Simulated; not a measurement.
# Cd: a listed cell, distorted in several ways

Aim: see how energy, forces, stress and gap of Cd answer to moves of single atoms, random distortions, distortions along a subgroup's directions, swapped elements, distortions that keep the symmetry. Nothing is relaxed unless a step says so.

Method: DFT PBE, scalar-relativistic, plane waves, PAW.

## 1. Starting point

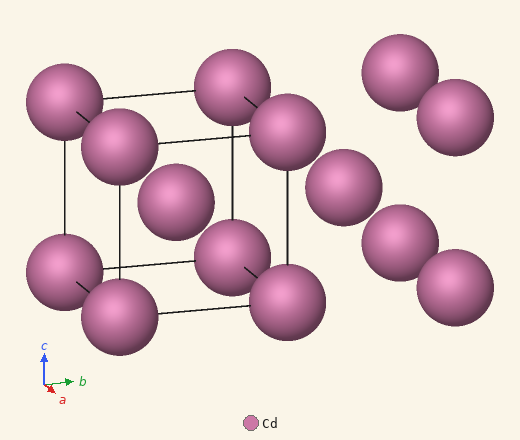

The starting structure, seen slightly off an axis (cadmium pink). 1×2×1 cells are drawn. Atoms on the faces are drawn again on the opposite ones. The cell drawn here is the conventional one, which holds 2 of the cells typed in the input.

As a file:

```
CELL_PARAMETERS angstrom
-1.78432 1.78432 1.78432
1.78432 -1.78432 1.78432
1.78432 1.78432 -1.78432
ATOMIC_POSITIONS crystal
Cd 0.00000 0.00000 0.00000
```

The structure comes from the Materials Project (structure only).

## 2. Substitution of an element: Cd → Mg, probe on a coarse mesh

Against the listed cell: Mg takes all sites of Cd, and lengths are scaled by 0.987 as a first guess of the size; strain xx, yy, zz, yz, xz, xy = +4.6, +4.6, +4.6, +0.0, +0.0, +0.0 %.

The input, input.yaml:

```yaml
crystal:
  lattice:
    - [-1.8424540956, 1.8424540956, 1.8424540956]
    - [1.8424540956, -1.8424540956, 1.8424540956]
    - [1.8424540956, 1.8424540956, -1.8424540956]
  atoms:
    - { symbol: Mg, position: [0.0, 0.0, 0.0] }
basis:
  ecutwfc: 420
kpoints:
  mp_grid: { grid: [8, 8, 8] }
hamiltonian:
  xc: pbe
scf:
  occupations: { method: gaussian, width: 0.1 }
output:
  forces: true
  stress: true
  eigenvalues: true
```

Log:

```text
[... 30 lines left out ...]
SCF 1 converged in 6 iterations: F = -1923.747258 eV  dr2 = 2.39e-12
SCF converged after 6 iterations
Free energy (F): -1923.747258 eV
Harris-Foulkes:  -1923.747258 eV  (|F-HF|=6.37e-12)
Internal energy: -1923.744771 eV  (E = F + TS)
E sigma→0 (E₀):  -1923.746015 eV
Entropy (-TS):   -0.002488 eV (-2.488 meV/atom)
Fermi energy:    4.905364 eV
--- Per-component energies (eV) ---
  E_band       = -365.279093
  E_kinetic    = 74.271197
  E_local      = -1653.406657  (includes V_loc(G=0)·N_el)
  E_nonlocal   = 95.701402
  E_hartree    = 591.563841
  E_xc         = -28.052555
  E_vxc        = -36.172036  (∫ρ·V_xc dr)
  E_paw        = -292.763961  (= ΣΔE_a)
  E_vpaw       = -28.800608  (= ΣTr[D̂ρ^β])
  E_aug_tail   = -0.000003  (compensation charges beyond the density's cutoff)
  E_ewald      = -711.058034
  E_smearing   = -0.002488  (= −TS)
  E_closure    = 0.000000  (closes the sum)
  Σ components = -1923.747258   (vs F -1923.747258, Δ=0.00e0)
--- Forces (eV/Å), atoms counted from 1 ---
  atom   1  Mg     0.00000000     0.00000000     0.00000000
  max |Σ_I F_I| component: 4.42e-32 eV/Å
--- Stress (GPa, compression-positive) ---
       -2.735873       0.000000      -0.000000
        0.000000      -2.735873      -0.000000
        0.000000      -0.000000      -2.735873
  P = ⅓ Tr σ = -2.7359 GPa (-27.359 kbar)
--- Band table (eV; the first three rows and the last of 29) ---
  k-point 0: bands = ["-71.1946", "-37.9364", "-37.9364", "-37.9364", "-1.5961", "17.4139", "17.4139", "17.4139", "18.9963"]
  k-point 1: bands = ["-71.1943", "-37.9398", "-37.9377", "-37.9364", "-1.2483", "14.3186", "16.0915", "16.1434", "17.3387"]
  k-point 2: bands = ["-71.1936", "-37.9480", "-37.9406", "-37.9363", "-0.2125", "10.3239", "14.6041", "14.7561", "15.8381"]
  k-point 28: bands = ["-71.1909", "-37.9541", "-37.9541", "-37.9541", "8.5965", "8.5965", "8.5965", "8.9562", "8.9562"]
```

Run time: 0.47 s. Hardware: 1 thread of an Arm CPU, shared host; peak memory 0.24 GiB.

## 3. Substitution of an element: Cd → Mg

input.yaml, as its differences from that of step 2:

```diff
@@ -10,3 +10,3 @@
 kpoints:
-  mp_grid: { grid: [8, 8, 8] }
+  mp_grid: { grid: [16, 16, 16] }
 hamiltonian:
@@ -19 +19,2 @@
   eigenvalues: true
+  populations: true
```

Log, shortened:

```text
Warning: RAYON_NUM_THREADS=1 ignored (pool sized by the plan → 1); use --threads N
[...]
Pseudopotentials: kind: paw
Pseudopotential: Mg, paw, valence charge 10, recommended cutoff 420 eV (normal), Mg.paw
Functional definition: PBE
[...]
Crystal: 1 atoms, lattice volume = 25.018 Å³
Basis set: ecut = 420 eV, 459 PW (Γ), exchange–correlation on 48×48×48 points (8 copies of the dense FFT grid, shifted against one another)
Bands: 9, of which v1, the nominal top of the filled ones, is band 5 counted from 1 (4 counted from 0)
Symmetry: 48 space group operations
Space group: Im-3m (ITA 229), of the structure as read, at distance tolerance 2.9e-5 Å
k-points: 145 of 4096
[...]
SCF iter   1: F=—  HF=-1923.757066 eV  |F-HF|=—  |Δ(HF+E_count)|=         —  Δρ=5.61e-4  dr2=7.82e-5  ethr=1.77e-3  ⟨swp⟩=5.6  Hψ=9162  notcnv=0
[...]
SCF iter   6: F=-1923.757151 eV  HF=-1923.757151 eV  |F-HF|=9.78e-12  |Δ(HF+E_count)|=  4.66e-11  Δρ=2.32e-7  dr2=3.91e-12  ethr=1.00e-12  ⟨swp⟩=1.2  Hψ=3328  notcnv=0
[...]
SCF converged after 6 iterations
Free energy (F): -1923.757151 eV
[...]
E sigma→0 (E₀):  -1923.755945 eV
Entropy (-TS):   -0.002412 eV (-2.412 meV/atom)
Fermi energy:    5.005597 eV
[...]
--- Forces (eV/Å), atoms counted from 1 ---
  atom   1  Mg     0.00000000    -0.00000000     0.00000000
[...]
--- Stress (GPa, compression-positive) ---
       -2.517806      -0.000000      -0.000000
        0.000000      -2.517806      -0.000000
       -0.000000       0.000000      -2.517806
  P = ⅓ Tr σ = -2.5178 GPa (-25.178 kbar)
--- Band table (eV; the first three rows and the last of 145) ---
  k-point 0: bands = ["-71.1802", "-37.9223", "-37.9223", "-37.9223", "-1.5956", "17.4145", "17.4145", "17.4145", "18.9980"]
[...]
--- Löwdin populations: 1 site ---
  site symbol       q [e]
     0     Mg      9.4814
  spilling = 0.051859 (of n_electrons = 10.000000)
```

Wall time 1.8 s (1 thread of an Arm CPU, shared host); peak memory 0.28 GiB.

Per atom:

```tsv
atom	Löwdin electrons
Mg1	9.48
```

The Löwdin counts miss 0.52 of the 10 electrons, which the atomic orbitals do not span, so they are no charges.

## 4. A distortion of lower symmetry

What differs from the listed cell: strain xx, yy, zz, yz, xz, xy = +3.5, +3.5, +3.5, -1.0, -1.0, +1.0 %.

The input, input.yaml:

```yaml
crystal:
  lattice:
    - [-1.8468267997, 1.8111403597, 1.8468267997]
    - [1.8111403597, -1.8468267997, 1.8468267997]
    - [1.8825132397, 1.8825132397, -1.8825132397]
  atoms:
    - { symbol: Cd, position: [0.0, 0.0, 0.0] }
basis:
  ecutwfc: 420
kpoints:
  mp_grid: { grid: [15, 15, 15] }
hamiltonian:
  xc: pbe
scf:
  occupations: { method: gaussian, width: 0.1 }
output:
  forces: true
  stress: true
  eigenvalues: true
```

Log, shortened:

```text
Warning: RAYON_NUM_THREADS=1 ignored (pool sized by the plan → 1); use --threads N
[...]
[... 1 set-up line as earlier in the session ...]
Pseudopotential: Cd, paw, valence charge 20, recommended cutoff 420 eV (normal), Cd.paw
[... 1 set-up line as earlier in the session ...]
[...]
Crystal: 1 atoms, lattice volume = 25.189 Å³
Basis set: ecut = 420 eV, 501 PW (Γ), exchange–correlation on 48×48×48 points (8 copies of the dense FFT grid, shifted against one another)
Bands: 14, of which v1, the nominal top of the filled ones, is band 10 counted from 1 (9 counted from 0)
Symmetry: 12 space group operations
Space group: R-3m (ITA 166), of the structure as read, at distance tolerance 2.9e-5 Å
k-points: 344 of 3375
[...]
SCF iter   1: F=—  HF=-8254.383944 eV  |F-HF|=—  |Δ(HF+E_count)|=         —  Δρ=7.31e-4  dr2=1.41e-4  ethr=1.77e-3  ⟨swp⟩=5.3  Hψ=24375  notcnv=0
[...]
SCF iter   6: F=-8254.384134 eV  HF=-8254.384134 eV  |F-HF|=1.96e-10  |Δ(HF+E_count)|=   3.94e-9  Δρ=1.87e-6  dr2=7.75e-10  ethr=5.01e-11  ⟨swp⟩=2.1  Hψ=14430  notcnv=0
[...]
SCF converged after 6 iterations
Free energy (F): -8254.384134 eV
[...]
E sigma→0 (E₀):  -8254.383055 eV
Entropy (-TS):   -0.002156 eV (-2.156 meV/atom)
Fermi energy:    11.938158 eV
[...]
--- Forces (eV/Å), atoms counted from 1 ---
  atom   1  Cd    -0.00000000     0.00000000     0.00000000
[...]
--- Stress (GPa, compression-positive) ---
       -1.982832       0.054377      -0.054377
        0.054377      -1.982832      -0.054377
       -0.054377      -0.054377      -1.982832
  P = ⅓ Tr σ = -1.9828 GPa (-19.828 kbar)
--- Band table (eV; the first three rows and the last of 344) ---
  k-point 0: bands = ["-90.7853", "-51.8297", "-51.8270", "-51.8270", "3.0515", "3.0515", "3.1425", "3.5709", "3.5709", "4.1579", "25.9255", "25.9255", "25.9736", "26.5719"]
[...]
```

It took 4.6 s on 1 thread of an Arm CPU, shared host; peak memory 0.37 GiB.

## 5. A random distortion

Against the listed cell: strain xx, yy, zz, yz, xz, xy = +2.7, +2.7, +2.6, -0.4, +0.0, -1.0 %.

The input, input.yaml:

```yaml
crystal:
  lattice:
    - [-1.8499315199, 1.8435079607, 1.8238268891]
    - [1.8495389691, -1.8576041045, 1.837530482]
    - [1.8142450799, 1.8219176645, -1.8379230329]
  atoms:
    - { symbol: Cd, position: [0.0, 0.0, 0.0] }
basis:
  ecutwfc: 420
kpoints:
  mp_grid: { grid: [14, 14, 14] }
hamiltonian:
  xc: pbe
scf:
  occupations: { method: gaussian, width: 0.1 }
output:
  forces: true
  stress: true
  eigenvalues: true
```

Log, shortened:

```text
Warning: RAYON_NUM_THREADS=1 ignored (pool sized by the plan → 1); use --threads N
[...]
[... 3 set-up lines as earlier in the session ...]
[...]
Crystal: 1 atoms, lattice volume = 24.582 Å³
Basis set: ecut = 420 eV, 465 PW (Γ), exchange–correlation on 48×48×48 points (8 copies of the dense FFT grid, shifted against one another)
Bands: 14, of which v1, the nominal top of the filled ones, is band 10 counted from 1 (9 counted from 0)
Symmetry: 2 space group operations
Space group: P-1 (ITA 2), of the structure as read, at distance tolerance 2.9e-5 Å
k-points: 1376 of 2744
[...]
SCF iter   1: F=—  HF=-8254.388163 eV  |F-HF|=—  |Δ(HF+E_count)|=         —  Δρ=6.86e-4  dr2=1.11e-4  ethr=1.77e-3  ⟨swp⟩=5.3  Hψ=97273  notcnv=0
[...]
SCF iter   6: F=-8254.388347 eV  HF=-8254.388347 eV  |F-HF|=7.28e-11  |Δ(HF+E_count)|=   2.38e-9  Δρ=1.50e-6  dr2=4.42e-10  ethr=2.76e-11  ⟨swp⟩=1.7  Hψ=54724  notcnv=0
[...]
SCF converged after 6 iterations
Free energy (F): -8254.388347 eV
[...]
E sigma→0 (E₀):  -8254.387102 eV
Entropy (-TS):   -0.002490 eV (-2.490 meV/atom)
Fermi energy:    12.335789 eV
[...]
--- Forces (eV/Å), atoms counted from 1 ---
  atom   1  Cd     0.00000000     0.00000000     0.00000000
[...]
--- Stress (GPa, compression-positive) ---
       -1.466451      -0.035753      -0.012836
       -0.035753      -1.484459      -0.102199
       -0.012836      -0.102199      -1.375350
  P = ⅓ Tr σ = -1.4421 GPa (-14.421 kbar)
--- Band table (eV; the first three rows and the last of 1376) ---
  k-point 0: bands = ["-90.4240", "-51.4663", "-51.4652", "-51.4644", "3.3939", "3.4279", "3.4648", "3.9406", "3.9412", "4.3964", "26.4782", "26.7072", "26.8431", "27.0148"]
[...]
```

Run time: 18 s. Hardware: 1 thread of an Arm CPU, shared host; peak memory 0.65 GiB.

## 6. Substitution of an element: Cd → Mg, probe on a coarse mesh

The change: Mg takes all sites of Cd, and lengths are scaled by 0.987 as a first guess of the size; strain xx, yy, zz, yz, xz, xy = +4.6, +4.6, +4.6, +0.0, +0.0, +0.0 %.

The input, input.yaml:

```yaml
crystal:
  lattice:
    - [-1.8432646238, 1.8432646238, 1.8432646238]
    - [1.8432646238, -1.8432646238, 1.8432646238]
    - [1.8432646238, 1.8432646238, -1.8432646238]
  atoms:
    - { symbol: Mg, position: [0.0, 0.0, 0.0] }
basis:
  ecutwfc: 420
kpoints:
  mp_grid: { grid: [8, 8, 8] }
hamiltonian:
  xc: pbe
scf:
  occupations: { method: gaussian, width: 0.1 }
output:
  forces: true
  stress: true
  eigenvalues: true
```

Log, shortened:

```text
[...]
SCF converged after 6 iterations
Free energy (F): -1923.746691 eV
[...]
E sigma→0 (E₀):  -1923.745442 eV
Entropy (-TS):   -0.002497 eV (-2.497 meV/atom)
Fermi energy:    4.895744 eV
[...]
--- Forces (eV/Å), atoms counted from 1 ---
  atom   1  Mg     0.00000000     0.00000000     0.00000000
[...]
--- Stress (GPa, compression-positive) ---
       -2.767460       0.000000      -0.000000
       -0.000000      -2.767460       0.000000
       -0.000000       0.000000      -2.767460
  P = ⅓ Tr σ = -2.7675 GPa (-27.675 kbar)
--- Band table (eV; the first three rows and the last of 29) ---
  k-point 0: bands = ["-71.2066", "-37.9485", "-37.9485", "-37.9485", "-1.6007", "17.3953", "17.3953", "17.3953", "18.9698"]
[...]
```

It took 0.47 s on 1 thread of an Arm CPU, shared host; peak memory 0.24 GiB.

## 7. One element swapped: Cd → Mg

input.yaml, as its differences from that of step 6:

```diff
@@ -10,3 +10,3 @@
 kpoints:
-  mp_grid: { grid: [8, 8, 8] }
+  mp_grid: { grid: [16, 16, 16] }
 hamiltonian:
```

Log, shortened:

```text
Warning: RAYON_NUM_THREADS=1 ignored (pool sized by the plan → 1); use --threads N
[...]
[... 3 set-up lines as earlier in the session ...]
[...]
Crystal: 1 atoms, lattice volume = 25.051 Å³
Basis set: ecut = 420 eV, 459 PW (Γ), exchange–correlation on 48×48×48 points (8 copies of the dense FFT grid, shifted against one another)
Bands: 9, of which v1, the nominal top of the filled ones, is band 5 counted from 1 (4 counted from 0)
[... 2 set-up lines as earlier in the session ...]
k-points: 145 of 4096
[...]
SCF iter   1: F=—  HF=-1923.756546 eV  |F-HF|=—  |Δ(HF+E_count)|=         —  Δρ=5.64e-4  dr2=7.95e-5  ethr=1.77e-3  ⟨swp⟩=5.6  Hψ=9159  notcnv=0
[...]
SCF iter   6: F=-1923.756629 eV  HF=-1923.756629 eV  |F-HF|=1.02e-11  |Δ(HF+E_count)|=  4.93e-11  Δρ=2.32e-7  dr2=3.89e-12  ethr=1.00e-12  ⟨swp⟩=1.2  Hψ=3346  notcnv=0
[...]
SCF converged after 6 iterations
Free energy (F): -1923.756629 eV
[...]
E sigma→0 (E₀):  -1923.755423 eV
Entropy (-TS):   -0.002412 eV (-2.412 meV/atom)
Fermi energy:    4.995473 eV
[...]
--- Forces (eV/Å), atoms counted from 1 ---
  atom   1  Mg     0.00000000     0.00000000    -0.00000000
[...]
--- Stress (GPa, compression-positive) ---
       -2.549162       0.000000      -0.000000
       -0.000000      -2.549162       0.000000
        0.000000       0.000000      -2.549162
  P = ⅓ Tr σ = -2.5492 GPa (-25.492 kbar)
--- Band table (eV; the first three rows and the last of 145) ---
  k-point 0: bands = ["-71.1921", "-37.9344", "-37.9344", "-37.9344", "-1.6002", "17.3959", "17.3959", "17.3959", "18.9715"]
[...]
```

Wall time 1.4 s (1 thread of an Arm CPU, shared host); peak memory 0.27 GiB.

## 8. A distortion that keeps the symmetry

The change: strain xx, yy, zz, yz, xz, xy = -2.6, -2.6, -2.6, +0.0, +0.0, +0.0 %.

The input, input.yaml:

```yaml
crystal:
  lattice:
    - [-1.7375370772, 1.7375370772, 1.7375370772]
    - [1.7375370772, -1.7375370772, 1.7375370772]
    - [1.7375370772, 1.7375370772, -1.7375370772]
  atoms:
    - { symbol: Cd, position: [0.0, 0.0, 0.0] }
basis:
  ecutwfc: 420
kpoints:
  mp_grid: { grid: [16, 16, 16] }
hamiltonian:
  xc: pbe
scf:
  occupations: { method: gaussian, width: 0.1 }
output:
  forces: true
  stress: true
  eigenvalues: true
  populations: true
```

Log, shortened:

```text
Warning: RAYON_NUM_THREADS=1 ignored (pool sized by the plan → 1); use --threads N
[...]
[... 3 set-up lines as earlier in the session ...]
[...]
Crystal: 1 atoms, lattice volume = 20.983 Å³
Basis set: ecut = 420 eV, 381 PW (Γ), exchange–correlation on 48×48×48 points (8 copies of the dense FFT grid, shifted against one another)
Bands: 14, of which v1, the nominal top of the filled ones, is band 10 counted from 1 (9 counted from 0)
[... 1 set-up line as earlier in the session ...]
Space group: Im-3m (ITA 229), of the structure as read, at distance tolerance 2.8e-5 Å
k-points: 145 of 4096
[...]
SCF iter   1: F=—  HF=-8254.363530 eV  |F-HF|=—  |Δ(HF+E_count)|=         —  Δρ=7.52e-4  dr2=1.13e-4  ethr=1.77e-3  ⟨swp⟩=5.0  Hψ=10189  notcnv=0
[...]
SCF iter   6: F=-8254.363657 eV  HF=-8254.363657 eV  |F-HF|=1.82e-12  |Δ(HF+E_count)|=   1.26e-9  Δρ=1.93e-7  dr2=2.70e-12  ethr=4.64e-12  ⟨swp⟩=1.2  Hψ=5656  notcnv=0
[...]
SCF converged after 6 iterations
Free energy (F): -8254.363657 eV
[...]
E sigma→0 (E₀):  -8254.363143 eV
Entropy (-TS):   -0.001028 eV (-1.028 meV/atom)
Fermi energy:    15.355380 eV
[...]
--- Forces (eV/Å), atoms counted from 1 ---
  atom   1  Cd     0.00000000     0.00000000     0.00000000
[...]
--- Stress (GPa, compression-positive) ---
        5.639428       0.000000       0.000000
        0.000000       5.639428       0.000000
       -0.000000       0.000000       5.639428
  P = ⅓ Tr σ = 5.6394 GPa (56.394 kbar)
--- Band table (eV; the first three rows and the last of 145) ---
  k-point 0: bands = ["-87.8613", "-48.8901", "-48.8901", "-48.8901", "5.8718", "5.8718", "5.8718", "6.1213", "6.5770", "6.5770", "30.1643", "30.1643", "30.1643", "32.1784"]
[...]
--- Löwdin populations: 1 site ---
  site symbol       q [e]
     0     Cd     19.5083
  spilling = 0.024586 (of n_electrons = 20.000000)
```

Wall time 2.2 s (1 thread of an Arm CPU, shared host); peak memory 0.3 GiB.

Per atom:

```tsv
atom	Löwdin electrons
Cd1	19.51
```

The Löwdin counts miss 0.49 of the 20 electrons, which the atomic orbitals do not span, so they are no charges.

## 9. One atom moved

The change: atom 1 (Cd) moved by 0.09 Å.

The input, input.yaml:

```yaml
crystal:
  lattice:
    - [-1.784322, 1.784322, 1.784322]
    - [1.784322, -1.784322, 1.784322]
    - [1.784322, 1.784322, -1.784322]
  atoms:
    - { symbol: Cd, position: [0.014086583, 0.0257212543, 0.0334076473] }
basis:
  ecutwfc: 420
kpoints:
  mp_grid: { grid: [14, 14, 14] }
hamiltonian:
  xc: pbe
scf:
  occupations: { method: gaussian, width: 0.1 }
output:
  forces: true
  stress: true
  eigenvalues: true
```

Log, shortened:

```text
Warning: RAYON_NUM_THREADS=1 ignored (pool sized by the plan → 1); use --threads N
[...]
[... 3 set-up lines as earlier in the session ...]
[...]
Crystal: 1 atoms, lattice volume = 22.724 Å³
Basis set: ecut = 420 eV, 429 PW (Γ), exchange–correlation on 48×48×48 points (8 copies of the dense FFT grid, shifted against one another)
Bands: 14, of which v1, the nominal top of the filled ones, is band 10 counted from 1 (9 counted from 0)
[... 2 set-up lines as earlier in the session ...]
k-points: 104 of 2744
[...]
SCF iter   1: F=—  HF=-8254.391217 eV  |F-HF|=—  |Δ(HF+E_count)|=         —  Δρ=6.13e-4  dr2=7.22e-5  ethr=1.77e-3  ⟨swp⟩=5.2  Hψ=7332  notcnv=0
[...]
SCF iter   6: F=-8254.391373 eV  HF=-8254.391373 eV  |F-HF|=3.82e-11  |Δ(HF+E_count)|=  7.48e-10  Δρ=5.34e-7  dr2=4.45e-11  ethr=4.71e-12  ⟨swp⟩=1.3  Hψ=4128  notcnv=0
[...]
SCF converged after 6 iterations
Free energy (F): -8254.391373 eV
[...]
E sigma→0 (E₀):  -8254.390093 eV
Entropy (-TS):   -0.002560 eV (-2.560 meV/atom)
Fermi energy:    13.732296 eV
[...]
--- Forces (eV/Å), atoms counted from 1 ---
  atom   1  Cd     0.00000000    -0.00000000    -0.00000000
[...]
--- Stress (GPa, compression-positive) ---
        1.146306       0.000000      -0.000000
       -0.000000       1.146306      -0.000000
        0.000000       0.000000       1.146306
  P = ⅓ Tr σ = 1.1463 GPa (11.463 kbar)
--- Band table (eV; the first three rows and the last of 104) ---
  k-point 0: bands = ["-89.2025", "-50.2384", "-50.2384", "-50.2384", "4.5967", "4.5967", "4.5967", "5.1969", "5.1969", "5.2130", "28.4080", "28.4080", "28.4080", "29.5350"]
[...]
```

Wall time 1.5 s (1 thread of an Arm CPU, shared host); peak memory 0.28 GiB.

## 10. A distortion of lower symmetry

What differs from the listed cell: strain xx, yy, zz, yz, xz, xy = -3.1, -1.5, -1.6, +1.0, -0.1, +2.0 %.

The input, input.yaml:

```yaml
crystal:
  lattice:
    - [-1.6955341373, 1.7393213992, 1.7752219578]
    - [1.6906094086, -1.7053835947, 1.7363594246]
    - [1.7669070173, 1.7767564747, -1.7412841534]
  atoms:
    - { symbol: Cd, position: [0.0, 0.0, 0.0] }
basis:
  ecutwfc: 420
kpoints:
  mp_grid: { grid: [14, 14, 14] }
hamiltonian:
  xc: pbe
scf:
  occupations: { method: gaussian, width: 0.1 }
output:
  forces: true
  stress: true
  eigenvalues: true
```

Log, shortened:

```text
Warning: RAYON_NUM_THREADS=1 ignored (pool sized by the plan → 1); use --threads N
[...]
[... 3 set-up lines as earlier in the session ...]
[...]
Crystal: 1 atoms, lattice volume = 21.334 Å³
Basis set: ecut = 420 eV, 405 PW (Γ), exchange–correlation on 48×40×48 points (8 copies of the dense FFT grid, shifted against one another)
Bands: 14, of which v1, the nominal top of the filled ones, is band 10 counted from 1 (9 counted from 0)
[... 1 set-up line as earlier in the session ...]
Space group: P-1 (ITA 2), of the structure as read, at distance tolerance 2.8e-5 Å
k-points: 1376 of 2744
[...]
SCF iter   1: F=—  HF=-8254.369095 eV  |F-HF|=—  |Δ(HF+E_count)|=         —  Δρ=6.37e-4  dr2=6.36e-5  ethr=1.77e-3  ⟨swp⟩=5.1  Hψ=97369  notcnv=0
[...]
SCF iter   6: F=-8254.369254 eV  HF=-8254.369254 eV  |F-HF|=2.18e-11  |Δ(HF+E_count)|=  1.46e-10  Δρ=9.42e-7  dr2=1.57e-10  ethr=1.67e-11  ⟨swp⟩=1.4  Hψ=58478  notcnv=0
[...]
SCF converged after 6 iterations
Free energy (F): -8254.369254 eV
[...]
E sigma→0 (E₀):  -8254.368290 eV
Entropy (-TS):   -0.001927 eV (-1.927 meV/atom)
Fermi energy:    14.980568 eV
[...]
--- Forces (eV/Å), atoms counted from 1 ---
  atom   1  Cd     0.00000000     0.00000000     0.00000000
[...]
--- Stress (GPa, compression-positive) ---
        3.900449      -0.013802      -0.061244
       -0.013802       4.744999       0.092045
       -0.061244       0.092045       4.740380
  P = ⅓ Tr σ = 4.4619 GPa (44.619 kbar)
--- Band table (eV; the first three rows and the last of 1376) ---
  k-point 0: bands = ["-88.1561", "-49.1883", "-49.1863", "-49.1835", "5.4785", "5.5931", "5.6864", "5.9321", "6.2619", "6.2998", "29.3190", "29.6406", "30.0379", "31.2331"]
[...]
```

Run time: 16 s. Hardware: 1 thread of an Arm CPU, shared host; peak memory 0.6 GiB.

## 11. All points side by side

| step | case | energy (meV/atom) | pressure (GPa) | largest force (eV/Å) | gap on the mesh (eV) |
| --- | --- | --- | --- | --- | --- |
| 3 | substitution of an element: Cd → Mg | n/a | -2.5 | 0.00 | 0.00 |
| 4 | a distortion of lower symmetry | +0.0 | -2.0 | 0.00 | 0.00 |
| 5 | a random distortion | -4.0* | -1.4 | 0.00 | 0.00 |
| 7 | one element swapped: Cd → Mg | n/a | -2.5 | 0.00 | 0.00 |
| 8 | a distortion that keeps the symmetry | +19.9* | 5.6 | 0.00 | 0.00 |
| 9 | one atom moved | -7.0* | 1.1 | 0.00 | 0.00 |
| 10 | a distortion of lower symmetry | +14.8* | 4.5 | 0.00 | 0.00 |

Energies are counted from step 4, with the smearing taken to zero; a star marks another k mesh, which blurs the difference by a few meV. Other atoms or functionals have another zero of energy (n/a). A gap of 0.00 means a metal on the mesh.

**Reading.** With one atom in the cell, moving it shifts the whole crystal, so no force arises from that. In these cells pressure follows the volume: 5.6 GPa in the smallest cell, -2.0 GPa in the largest. The distorted cells of the listed formula and level are metallic on the mesh.
